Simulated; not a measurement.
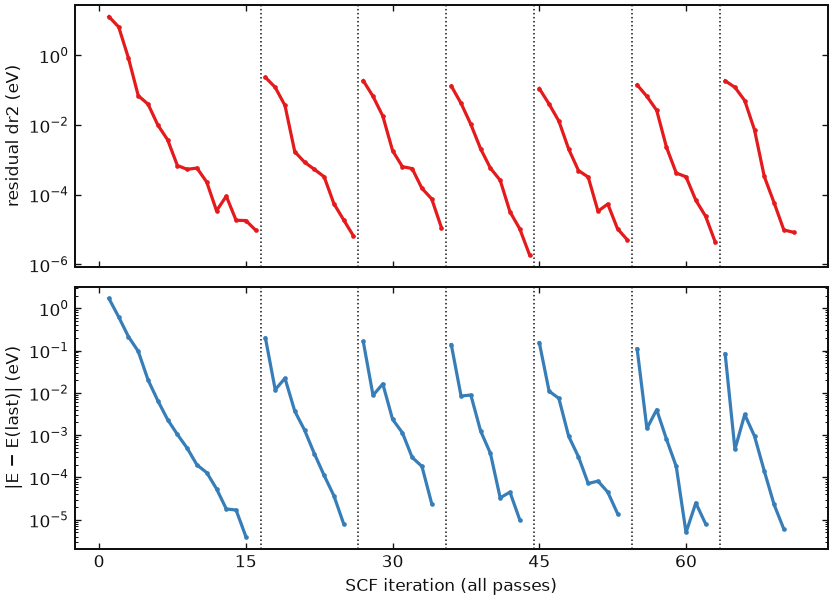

Convergence history. SCF iterations of a calculation: density residual dr2, distance of the Harris–Foulkes energy from its last value in each pass. The run: TiP12 (slab, 13 atoms in the cell), by DFT PBE+D3(BJ), scalar-relativistic, plane waves, PAW; cutoff 420 eV, 5×6×1 k-mesh, Gaussian smearing of 0.1 eV, collinear spins. Each stretch between dotted lines is the SCF of one geometry step of a relaxation. dr2 is the charge part; the magnetisation has a residual of its own.

It did not finish: the time limit cut it off after 71 iterations in all. There are 7 passes, of 16, 10, 9, 9, 10, 9 and 8 iterations. In pass 7, the residual is still falling at the last step (down to 8 × 10⁻⁶). The residual starts near 10 and ends near 8 × 10⁻⁶ eV.

The PBE+D3(BJ) relaxation behind this (13 atoms in its input) was stopped at its time limit after 12 min of wall time on 2 threads of Arm Neoverse V2, with a peak memory of 1.6 GiB. The host was shared, so the time is rough. The program was a development build.
